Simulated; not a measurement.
# SiCN (quartet): correlated methods under varied settings at distance N2–Si3 = 3.082 Å

What do other methods and options give for SiCN (quartet) at this geometry, and how long do they take?

The runs use an electronic-structure code, Gaussian basis; the settings change from run to run.

25 further runs of the same task are left out: 5 for a known fault of the program, 2 for a mislabelled method, 11 that didn't finish, 7 set aside as unsound or not needed.

## Step 1: The system

The geometry derives from a PBE0/def2-TZVP stationary point (not a proven minimum). One bond is set to the value named and the two fragments are kept rigid.

3 atoms, charge 0, spin multiplicity 4.

Atoms are counted from 1 here; the program's logs count them from 0.

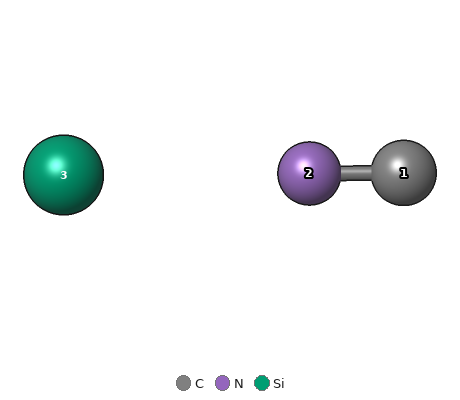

The structure; carbon grey, nitrogen purple, silicon teal; atoms are numbered from 1 in the order of the file.

Coordinates:

```xyz
3

C     0.00000    0.00000   -1.81473
N     0.00000    0.00000   -0.63363
Si    0.00000    0.00000    2.44837
```

## Step 2: CASSCF(5,6)/STO-3G

File in.yaml:

```yaml
crystal:
  periodic: [false, false, false]
  atoms:
    - {symbol: C, position_ang: [0.000000, 0.000000, -1.814733]}
    - {symbol: N, position_ang: [0.000000, 0.000000, -0.633633]}
    - {symbol: Si, position_ang: [0.000000, 0.000000, 2.448367]}
basis:
  gaussian: {orbitals: STO-3G}
magnetization: {spin_polarized: false, initial_magnetization: 3}
correlation: {active_space: {window: {electrons: 5, orbitals: 6}}}
scf: {lower_state_search: off}
output: {forces: true}
```

Run with:

```console
> dft run in.yaml --threads 1 --pin off --events-out ev --progress --plain --max-ram 2393MiB
```

Log:

```text
Functional definition: HF
  name "HF"
  cite "Fock, Z. Phys. 61, 126 (1930) doi:10.1007/BF01340294"
  parent pbe
  exchange = exact_x
  correlation = 0
these checks for a lower state are left out or cut short: stability, starts, cluster_reference, orbital_swaps, neighbouring_geometries, increment
225 factors; integrals over basis functions are off by at most 2.3e-5 eV
mean field evaluation 1: about -10242.6411 eV, gradient 1.9e1 eV
mean field evaluation 2: about -10242.6518 eV, gradient 1.9e1 eV
mean field evaluation 4: about -10243.8289 eV, gradient 2.4e0 eV
mean field evaluation 8: about -10244.1194 eV, gradient 1.3e0 eV
mean field evaluation 16: about -10244.1692 eV, gradient 1.3e-6 eV
mean field -10244.16921075 eV, -376.4662747479 hartree, gradient 1.3e-6 eV, S^2 3.750000; 0 other end points of the search recorded, 0 dependent functions left out
reference -10244.16921075 eV, -376.4662747479 hartree; 15, 12 occupied and 4, 7 virtual orbitals, 225 factors
state -10244.52694214 eV, -376.4794211338 hartree
the calculation of the forces begins
Total energy: -10244.52694214 eV, -376.4794211338 hartree
Atom 0 at     0.000000     0.000000    -1.814733 Å, force     0.000000    -0.000000     2.444079 eV/Å
Atom 1 at     0.000000     0.000000    -0.633633 Å, force    -0.000000     0.000000    -2.344770 eV/Å
Atom 2 at     0.000000     0.000000     2.448367 Å, force     0.000000    -0.000000    -0.099309 eV/Å
Dipole moment:    -0.000000    -0.000000    -0.445338 e Å
Checks for a lower state left out: stability, starts, cluster_reference, orbital_swaps, neighbouring_geometries, increment
```

Run time: 0.12 s. Hardware: 1 thread of Intel Xeon 6975P-C, shared host.

From the report: 90 determinants; active occupations 1.97, 1.00, 1.00, 1.00, 0.03, 0.00.

## Step 3: CASSCF(5,5)/6-31G

File in.yaml:

```yaml
crystal:
  periodic: [false, false, false]
  atoms:
    - {symbol: C, position_ang: [0.000000, 0.000000, -1.814733]}
    - {symbol: N, position_ang: [0.000000, 0.000000, -0.633633]}
    - {symbol: Si, position_ang: [0.000000, 0.000000, 2.448367]}
basis:
  gaussian: {orbitals: 6-31G}
magnetization: {spin_polarized: false, initial_magnetization: 3}
hamiltonian: {pseudopotentials: {relativity: scalar}}
correlation: {active_space: {window: {electrons: 5, orbitals: 5}}}
output: {forces: true}
```

The command is unchanged.

Log (excerpt; [...] marks lines left out):

```text
Functional definition: HF
  name "HF"
  cite "Fock, Z. Phys. 61, 126 (1930) doi:10.1007/BF01340294"
  parent pbe
[...]
402 factors; integrals over basis functions are off by at most 1.9e-4 eV
[...]
mean field -10382.77872894 eV, -381.5600805883 hartree, gradient 2.0e-6 eV, S^2 3.750000; 20 other end points of the search recorded, 0 dependent functions left out
reference -10382.77872894 eV, -381.5600805883 hartree; 15, 12 occupied and 16, 19 virtual orbitals, 402 factors
state -10383.85604763 eV, -381.5996713201 hartree
[...]
Total energy: -10383.85604763 eV, -381.5996713201 hartree
Relativity: scalar
Atom 0 at     0.000000     0.000000    -1.814733 Å, force     0.000000    -0.000000     2.180998 eV/Å
Atom 1 at     0.000000     0.000000    -0.633633 Å, force    -0.000000    -0.000000    -2.043967 eV/Å
Atom 2 at     0.000000     0.000000     2.448367 Å, force     0.000000     0.000000    -0.137031 eV/Å
Dipole moment:     0.000000     0.000000    -0.638316 e Å
```

Wall time 1.4 s (1 thread of Intel Xeon 6975P-C, shared host).

From the report: 25 determinants; active occupations 1.90, 1.00, 1.00, 1.00, 0.10.

## Step 4: NEVPT2(7,5)/6-31G

File in.yaml:

```yaml
crystal:
  periodic: [false, false, false]
  atoms:
    - {symbol: C, position_ang: [0.000000, 0.000000, -1.814733]}
    - {symbol: N, position_ang: [0.000000, 0.000000, -0.633633]}
    - {symbol: Si, position_ang: [0.000000, 0.000000, 2.448367]}
basis:
  gaussian: {orbitals: 6-31G, point_charges: [{charge: 1.00, position_ang: [4.144, -0.737, -0.622]}]}
magnetization: {spin_polarized: false, initial_magnetization: 3}
correlation: {method: sc_nevpt2, electrons: outside_noble_gas, active_space: {window: {electrons: 7, orbitals: 5}}}
accuracy: high
scf: {lower_state_search: off}
output: {forces: true}
```

The command is unchanged.

Log (excerpt; [...] marks lines left out):

```text
Functional definition: HF
  name "HF"
  cite "Fock, Z. Phys. 61, 126 (1930) doi:10.1007/BF01340294"
  parent pbe
[...]
674 factors; integrals over basis functions are off by at most 3.5e-9 eV
[...]
mean field -10366.89148481 eV, -380.9762351352 hartree, gradient 2.9e-8 eV, S^2 3.750000; 0 other end points of the search recorded, 0 dependent functions left out
reference -10366.89148481 eV, -380.9762351352 hartree; 15, 12 occupied and 16, 19 virtual orbitals, 674 factors
state -10366.89173058 eV, -380.9762441672 hartree
state -10366.89173058 eV, -380.9762441672 hartree; corrected -10372.94319008 eV, -381.1986312022 hartree
WARN: 2 active orbitals are nearly empty or full. The corrections depend on them more than the energy does, and are more stable in an active space without them
[...]
WARN: the results are in doubt because close orbitals or states may skew the forces
Total energy: -10372.94319008 eV, -381.1986312022 hartree
Atom 0 at     0.000000     0.000000    -1.814733 Å, force    -0.180416     0.032087    -4.060128 eV/Å
Atom 1 at     0.000000     0.000000    -0.633633 Å, force     0.152579    -0.027136     4.261728 eV/Å
Atom 2 at     0.000000     0.000000     2.448367 Å, force     0.053682    -0.009547    -0.292874 eV/Å
Dipole moment:    -0.155311     0.027623    -0.329716 e Å
In doubt: close orbitals or states may skew the forces
Checks for a lower state left out: stability, starts, cluster_reference, orbital_swaps, neighbouring_geometries, increment
```

It took 1.3 s on 1 thread of Intel Xeon 6975P-C, shared host.

From the report: 10 determinants; active occupations 2.00, 2.00, 1.00, 1.00, 1.00. The program marks this result as in doubt; its last lines say why.

## Step 5: NEVPT2(3,6)/cc-pVDZ

File in.yaml:

```yaml
crystal:
  periodic: [false, false, false]
  atoms:
    - {symbol: C, position_ang: [0.000000, 0.000000, -1.814733]}
    - {symbol: N, position_ang: [0.000000, 0.000000, -0.633633]}
    - {symbol: Si, position_ang: [0.000000, 0.000000, 2.448367]}
basis:
  gaussian: {orbitals: cc-pVDZ, fitting: {mean_field: def2-universal-jkfit}}
magnetization: {spin_polarized: false, initial_magnetization: 3}
correlation: {method: sc_nevpt2, electrons: outside_noble_gas, active_space: {window: {electrons: 3, orbitals: 6}, states: [{multiplicity: 4, weights: [1, 0.5, 1, 1]}], root: 3}}
output: {forces: true}
```

Launched as before.

Log (excerpt; [...] marks lines left out):

```text
Functional definition: HF
  name "HF"
  cite "Fock, Z. Phys. 61, 126 (1930) doi:10.1007/BF01340294"
  parent pbe
[...]
280 factors; integrals over basis functions are off by at most 3.0e-2 eV
[...]
mean field -10368.78453836 eV, -381.0458035703 hartree, gradient 4.4e-6 eV, S^2 3.750000; 18 other end points of the search recorded, 0 dependent functions left out
reference -10368.78453836 eV, -381.0458035703 hartree; 15, 12 occupied and 31, 34 virtual orbitals, 280 factors
state -10368.67022849 eV, -381.0416027598 hartree
state -10368.24680932 eV, -381.0260423924 hartree
state -10368.24647186 eV, -381.0260299909 hartree
state -10362.15755017 eV, -380.8022662462 hartree
state -10368.67022849 eV, -381.0416027598 hartree; corrected -10377.50994963 eV, -381.3664565200 hartree
state -10368.24680932 eV, -381.0260423924 hartree; corrected -10377.11596350 eV, -381.3519777966 hartree
state -10368.24647186 eV, -381.0260299909 hartree; corrected -10377.07844694 eV, -381.3505990888 hartree
state -10362.15755017 eV, -380.8022662462 hartree; corrected -10371.17855055 eV, -381.1337818954 hartree
an earlier search ended where averaged states of different weights were degenerate, so these states were given the mean of their weights and the orbitals were optimised with it; in the result, neighbours among these states lie up to 3.4e-4 eV apart
[...]
Total energy: -10371.17855055 eV, -381.1337818954 hartree
Atom 0 at     0.000000     0.000000    -1.814733 Å, force    -0.000000    -0.000000   -10.010080 eV/Å
Atom 1 at     0.000000     0.000000    -0.633633 Å, force     0.000000    -0.000000    12.682216 eV/Å
Atom 2 at     0.000000     0.000000     2.448367 Å, force    -0.000000     0.000000    -2.672136 eV/Å
Dipole moment:     0.000000     0.000000     2.463908 e Å
```

It took 3.8 s on 1 thread of Intel Xeon 6975P-C, shared host.

From the report: 12 determinants; active occupations (of the averaged states) 1.00, 0.78, 0.50, 0.43, 0.29, 0.00.

## Step 6: MRCISD+Q(3,7)/STO-3G

File in.yaml:

```yaml
crystal:
  periodic: [false, false, false]
  atoms:
    - {symbol: C, position_ang: [0.000000, 0.000000, -1.814733]}
    - {symbol: N, position_ang: [0.000000, 0.000000, -0.633633]}
    - {symbol: Si, position_ang: [0.000000, 0.000000, 2.448367]}
basis:
  gaussian: {orbitals: STO-3G}
magnetization: {spin_polarized: false, initial_magnetization: 3}
correlation: {method: fic_mrcisd_q, electrons: outside_noble_gas, active_space: {window: {electrons: 3, orbitals: 7}, states: [{multiplicity: 4, weights: [1, 1, 0.5, 1]}], root: 0}}
```

Launched as before.

Log (excerpt; [...] marks lines left out):

```text
Functional definition: HF
  name "HF"
  cite "Fock, Z. Phys. 61, 126 (1930) doi:10.1007/BF01340294"
  parent pbe
[...]
297 factors; integrals over basis functions are off by at most 3.0e-8 eV
[...]
mean field -10244.16928349 eV, -376.4662774208 hartree, gradient 1.3e-6 eV, S^2 3.750000; 16 other end points of the search recorded, 0 dependent functions left out
reference -10244.16928349 eV, -376.4662774208 hartree; 15, 12 occupied and 4, 7 virtual orbitals, 297 factors
state -10244.12097526 eV, -376.4645021261 hartree
state -10243.90959833 eV, -376.4567341672 hartree
state -10243.90849044 eV, -376.4566934531 hartree
state -10236.94622914 eV, -376.2008350694 hartree
contracted CI cycle   1: correlation 0.00000000 eV, 0.0000000000 hartree, residual 1.54e1 eV
contracted CI cycle   2: correlation -4.14016682 eV, -0.1521483242 hartree, residual 3.77e0 eV
[...]
contracted CI cycle 197: correlation -3.91832148 eV, -0.1439956585 hartree, residual 2.83e-4 eV
contracted CI cycle 198: correlation -3.91832149 eV, -0.1439956587 hartree, residual 2.22e-4 eV
contracted CI cycle 199: correlation -3.91832149 eV, -0.1439956588 hartree, residual 2.33e-4 eV
contracted CI cycle 200: correlation -3.91832147 eV, -0.1439956582 hartree, residual 7.83e-4 eV
contracted CI cycle 201: correlation -3.91832149 eV, -0.1439956587 hartree, residual 1.58e-4 eV
contracted CI cycle 202: correlation -3.91832149 eV, -0.1439956588 hartree, residual 1.57e-4 eV
contracted CI cycle 203: correlation -3.91832149 eV, -0.1439956589 hartree, residual 2.50e-4 eV
contracted CI cycle 204: correlation -3.91832149 eV, -0.1439956587 hartree, residual 2.25e-4 eV
contracted CI cycle 205: correlation -3.91832149 eV, -0.1439956588 hartree, residual 1.46e-4 eV
state -10236.94622914 eV, -376.2008350694 hartree; corrected -10241.67008769 eV, -376.3744336693 hartree
Total energy: -10249.37705851 eV, -376.6576596229 hartree
```

Run time: 2.8 s. Hardware: 1 thread of Intel Xeon 6975P-C, shared host.

From the report: 12 determinants; active occupations (of the averaged states) 1.00, 0.70, 0.59, 0.43, 0.27, 0.02, 0.00.

## Step 7: CCSD on UHF/cc-pVDZ

File in.yaml:

```yaml
crystal:
  periodic: [false, false, false]
  atoms:
    - {symbol: C, position_ang: [0.000000, 0.000000, -1.814733]}
    - {symbol: N, position_ang: [0.000000, 0.000000, -0.633633]}
    - {symbol: Si, position_ang: [0.000000, 0.000000, 2.448367]}
basis:
  gaussian: {orbitals: cc-pVDZ, point_charges: [{charge: -0.50, position_ang: [3.856, 0.714, -0.670]}]}
magnetization: {spin_polarized: true, initial_magnetization: 3}
correlation: {method: ccsd, electrons: outside_noble_gas}
```

Same command.

Log (excerpt; [...] marks lines left out):

```text
Functional definition: HF
  name "HF"
  cite "Fock, Z. Phys. 61, 126 (1930) doi:10.1007/BF01340294"
  parent pbe
[...]
456 factors; integrals over basis functions are off by at most 9.8e-4 eV
[...]
mean field -10369.41091788 eV, -381.0688225929 hartree, gradient 2.4e-6 eV, S^2 4.220107; 24 other end points of the search recorded, 0 dependent functions left out
determinant -10369.41091788 eV, -381.0688225929 hartree, with singles and doubles -10378.31165609 eV, -381.3959186890 hartree
determinant -10369.07728383 eV, -381.0565617676 hartree, with singles and doubles -10377.70579636 eV, -381.3736537547 hartree
determinant -10368.97618160 eV, -381.0528463293 hartree, with singles and doubles -10377.96525358 eV, -381.3831886315 hartree
determinant -10368.96906608 eV, -381.0525848387 hartree, with singles and doubles -10378.23295643 eV, -381.3930265297 hartree
[...]
determinant -10368.96906608 eV, -381.0525848387 hartree, with singles and doubles -10378.33953077 eV, -381.3969430648 hartree
determinant -10368.92726563 eV, -381.0510487007 hartree, with singles and doubles -10377.95423525 eV, -381.3827837153 hartree
determinant -10368.61082593 eV, -381.0394197560 hartree, with singles and doubles -10378.00207729 eV, -381.3845418780 hartree
determinant -10368.56264863 eV, -381.0376492728 hartree, with singles and doubles -10377.95675617 eV, -381.3828763574 hartree
7 core orbitals not correlated: weight in the atoms' cores, before any rotation towards them, 1.000 or more for the frozen orbitals, at most 0.000 for the correlated occupied ones
reference -10369.41091788 eV, -381.0688225929 hartree; 8, 5 occupied and 31, 34 virtual orbitals, 456 factors
second order -7.24998469 eV of doubles, -0.00000000 eV of singles
cycle   1  -8.93066546 eV  change    1.0e-6 eV  update   4.0e-6
Total energy: -10378.34158334 eV, -381.3970184950 hartree
```

Wall time 9 s (1 thread of Intel Xeon 6975P-C, shared host).

From the report: ⟨S²⟩ of the determinant 4.220 (pure quartet: 3.75); correlation -8.9307 eV; T1 0.077; largest double amplitude 0.11.

## Step 8: All runs side by side

 † marks a result that the program doubts.

```
                                             level         correlated  functions  energy (eV)    time
                                CASSCF(5,6)/STO-3G                            19  -10244.5269  0.12 s
                CASSCF(5,5)/6-31G (relativity set)                            31  -10383.8560   1.4 s
       NEVPT2(7,5)/6-31G (beside a point charge) †  outside noble gas         31  -10372.9432   1.3 s
NEVPT2(3,6)/cc-pVDZ (excited root 3 of an average)  outside noble gas         46  -10371.1786   3.8 s
  MRCISD+Q(3,7)/STO-3G (lowest root of an average)  outside noble gas         19  -10249.3771   2.8 s
       CCSD on UHF/cc-pVDZ (beside a point charge)  outside noble gas         46  -10378.3416     9 s
```

## Step 9: Outcome

| quantity | value |
| --- | --- |
| runs | 6 |
| quickest | CASSCF(5,6)/STO-3G, 0.12 s |
| slowest | CCSD on UHF/cc-pVDZ (beside a point charge), 9 s |

In words: Total energies in different bases, with other cores or another treatment of relativity can't be set against each other. CCSD on UHF/cc-pVDZ (beside a point charge) took 75 times as long as CASSCF(5,6)/STO-3G; the jobs differ in more than the method.
